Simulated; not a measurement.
Run report: MoS2, single-point calculation

MoS2 (P-3m1, 3 atoms in the cell), computed with DFT, PBE, dispersion d3bj, plane waves, PAW, no spin polarisation.

The structure derives from a Materials Project entry.

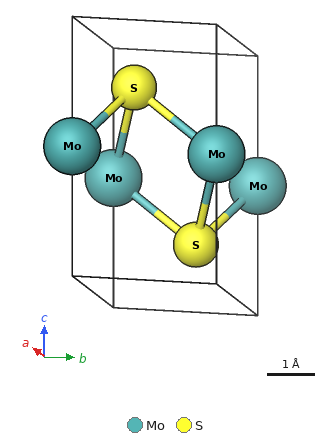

Fig. 1: The structure (ball-and-stick view of the cell of the calculation, seen at an oblique angle). Near neighbours in the crystal (not all of them lie inside the picture): Mo has 6 S at 2.41 Å; S has 3 Mo at 2.41 Å.

**The input**
```yaml
crystal:
  lattice:
    - [3.1645603988, 0.0, 0.0]
    - [-1.5822801994, 2.7405896972, 0.0]
    - [0.0, 0.0, 5.6687671842]
  atoms:
    - { symbol: Mo, position: [0.0, 0.0, 0.5] }
    - { symbol: S, position: [0.3333333333, 0.6666666667, 0.222786577] }
    - { symbol: S, position: [0.6666666667, 0.3333333333, 0.777213423] }
basis:
  ecutwfc: 420
kpoints:
  mp_grid: { grid: [18, 18, 8] }
hamiltonian:
  xc: pbe
  dispersion: d3bj
scf:
  occupations: { method: gaussian, width: 0.1 }
  mixing: { preconditioner: local_kerker }
output:
  forces: true
  eigenvalues: true
  stress: true
```

Hardware: 1 thread of Intel Xeon (Sapphire Rapids), 32 GiB of memory available, shared host.

Launched with:
```bash
dft run input.yaml --threads 1 --pin off --max-ram 2560MiB --backend cpu --events-out ev --progress --plain --runs-dir out
```

**The program's output**
```
Engine: dft, x86_64-unknown-linux-gnu
Pseudopotentials: kind: paw
Pseudopotential: Mo, paw, valence charge 14, recommended cutoff 420 eV (normal), Mo.paw
Pseudopotential: S, paw, valence charge 6, recommended cutoff 420 eV (normal), S.paw
Functional definition: PBE
  parameter kappa = 0.804
  parameter beta = 0.06672455060314922
  exchange = pbe_x(kappa = kappa, mu = beta*pi^2/3)
  correlation = pbe_c(beta = beta)
Crystal: 3 atoms, lattice volume = 49.164 Å³
Basis set: ecut = 420 eV, 931 PW (Γ), exchange–correlation on 48×48×80 points (8 copies of the dense FFT grid, shifted against one another)
Bands: 17, of which v1, the nominal top of the filled ones, is band 13 counted from 1 (12 counted from 0)
Symmetry: 12 space group operations
Space group: P-3m1 (ITA 164), of the structure as read, at distance tolerance 3.7e-5 Å
k-points: 266 of 2592
Non-local potential: Mo, projectors of the file, l = 0: 3, l = 1: 2, l = 2: 2, l = 3: 1
Non-local potential: S, projectors of the file, l = 0: 2, l = 1: 2, l = 2: 2
PAW form: soft (Blöchl's): semilocal exchange-correlation on the pseudo side does not see the compensation charge
PAW one-centre angular grid: Mo, 590 points (default); XC on 64 Gauss nodes
PAW one-centre angular grid: S, 110 points (default); XC on 64 Gauss nodes
Initial density: superposition of atomic densities (neutral atoms: chi_scale 0, normalization atom), corrected by the library's trained network
Initial wavefunctions: pseudopotential atomic-orbital guess
Functional: x = pbe(κ = 0.804, μ = 0.2195149727645171), c = pbe(β = 0.06672455060314922)
SCF iter   1: F=—  HF=-6763.243122 eV  |F-HF|=—  |Δ(HF+E_count)|=         —  Δρ=4.60e-3  dr2=1.76e-2  ethr=1.77e-3  ⟨swp⟩=5.1  Hψ=24147  notcnv=0
SCF iter   2: F=—  HF=-6763.241002 eV  |F-HF|=—  |Δ(HF+E_count)|=   2.12e-3  Δρ=2.39e-3  dr2=2.63e-3  ethr=6.77e-5  ⟨swp⟩=1.1  Hψ=6849  notcnv=0
SCF iter   3: F=—  HF=-6763.240896 eV  |F-HF|=—  |Δ(HF+E_count)|=   1.07e-4  Δρ=1.11e-3  dr2=4.99e-4  ethr=1.01e-5  ⟨swp⟩=2.8  Hψ=7298  notcnv=0
SCF iter   4: F=—  HF=-6763.240974 eV  |F-HF|=—  |Δ(HF+E_count)|=   7.82e-5  Δρ=2.19e-4  dr2=1.72e-5  ethr=1.92e-6  ⟨swp⟩=2.7  Hψ=7381  notcnv=0
SCF iter   5: F=—  HF=-6763.241055 eV  |F-HF|=—  |Δ(HF+E_count)|=   8.06e-5  Δρ=2.93e-5  dr2=3.02e-7  ethr=6.60e-8  ⟨swp⟩=2.2  Hψ=6812  notcnv=0
SCF iter   6: F=-6763.241055 eV  HF=-6763.241055 eV  |F-HF|=2.53e-9  |Δ(HF+E_count)|=   1.35e-7  Δρ=4.78e-6  dr2=5.91e-9  ethr=3.85e-10  ⟨swp⟩=5.5  Hψ=19777  notcnv=0
SCF 1 converged in 6 iterations: F = -6763.241055 eV  dr2 = 5.91e-9
  greatest PAW one-centre occupation: 0.998 electrons in one spin orbital (limit 2), on the Mo atom at site 0 (counted from 0), in its partial waves of l = 0
SCF converged after 6 iterations
Free energy (F): -6763.241055 eV
Harris-Foulkes:  -6763.241055 eV  (|F-HF|=2.53e-9)
Internal energy: -6763.235289 eV  (E = F + TS)
E sigma→0 (E₀):  -6763.238172 eV
Entropy (-TS):   -0.005765 eV (-1.922 meV/atom)
Fermi energy:    12.605814 eV
--- Per-component energies (eV) ---
  E_band       = -118.162418
  E_kinetic    = 657.581402
  E_local      = -1631.715336  (includes V_loc(G=0)·N_el)
  E_nonlocal   = 199.770654
  E_hartree    = 607.709353
  E_xc         = -378.940793
  E_vxc        = -405.657080  (∫ρ·V_xc dr)
  E_paw        = -4401.698868  (= ΣΔE_a)
  E_vpaw       = -153.560764  (= ΣTr[D̂ρ^β])
  E_aug_tail   = 0.000041  (compensation charges beyond the density's cutoff)
  E_ewald      = -1814.545881
  E_disp       = -1.395861  (pairwise vdW)
  E_smearing   = -0.005765  (= −TS)
  E_closure    = -0.000000  (closes the sum)
  Σ components = -6763.241055   (vs F -6763.241055, Δ=0.00e0)
--- Forces (eV/Å), atoms counted from 1 ---
  atom   1  Mo     0.00000000    -0.00000000     0.00000000
  atom   2  S      0.00000000     0.00000000     0.00827355
  atom   3  S     -0.00000000    -0.00000000    -0.00827355
  max |Σ_I F_I| component: 2.31e-18 eV/Å
--- Stress (GPa, compression-positive) ---
        1.617785       0.000000       0.000000
        0.000000       1.617785       0.000000
        0.000000       0.000000       1.549191
  P = ⅓ Tr σ = 1.5949 GPa (15.949 kbar)
--- Band table (eV; the first three rows and the last of 266) ---
  k-point 0: bands = ["-49.1410", "-23.2275", "-23.1034", "-23.1034", "-2.8380", "-0.7475", "5.1396", "8.6359", "8.6359", "11.1250", "11.6530", "11.6944", "11.6944", "12.4680", "12.4680", "15.4787", "15.4787"]
  k-point 1: bands = ["-49.1410", "-23.2275", "-23.1034", "-23.1034", "-2.7803", "-0.8639", "5.3252", "8.6429", "8.6429", "10.5238", "11.6898", "11.6898", "12.0934", "12.4158", "12.4158", "15.5726", "15.5726"]
  k-point 2: bands = ["-49.1410", "-23.2277", "-23.1034", "-23.1034", "-2.6115", "-1.1650", "5.8280", "8.6603", "8.6603", "9.6304", "11.6788", "11.6788", "12.2976", "12.2976", "12.5340", "15.7970", "15.7970"]
  k-point 265: bands = ["-49.0952", "-23.3773", "-23.3773", "-23.1370", "-0.3062", "-0.3062", "6.7202", "6.7202", "7.3866", "8.1343", "8.6587", "8.6587", "12.6393", "12.6393", "13.4746", "16.7958", "16.7958"]
```

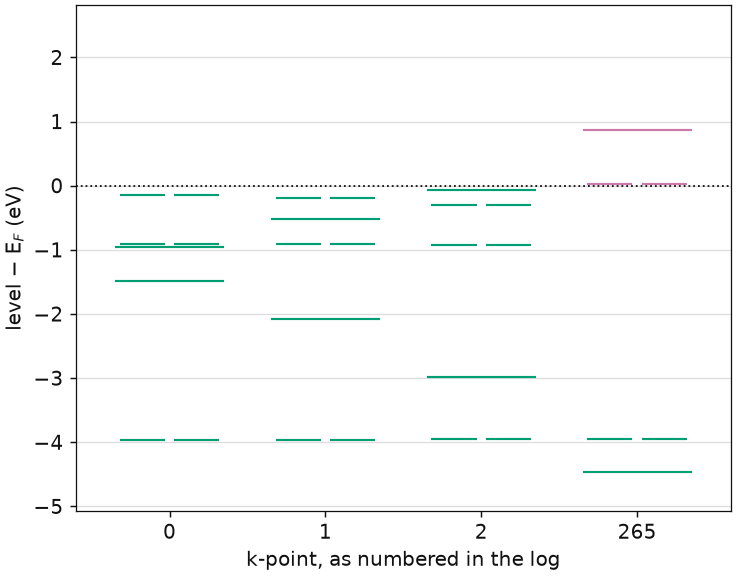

Fig. 2: Kohn–Sham levels near the Fermi level (dotted) at the few k-points that the log prints; levels within 0.02 eV of each other stand side by side. The system is metallic on the full mesh.

**Key numbers**

| quantity | value |
| --- | --- |
| outcome | converged |
| space group (tolerance 0.01 Å) | P-3m1 (164) |
| electrons treated | 26 |
| free energy | −6763.2411 eV |
| Fermi energy | 12.606 eV |
| gap on the k-point mesh | none (metallic) |
| pressure | 1.59 GPa |
| largest force (length of the vector) | 0.008 eV/Å |
| wall time | 7.2 s |
| peak memory | 0.51 GiB |

**Notes**

Settings chosen away from the usual ones: scf.mixing.preconditioner set to local_kerker.
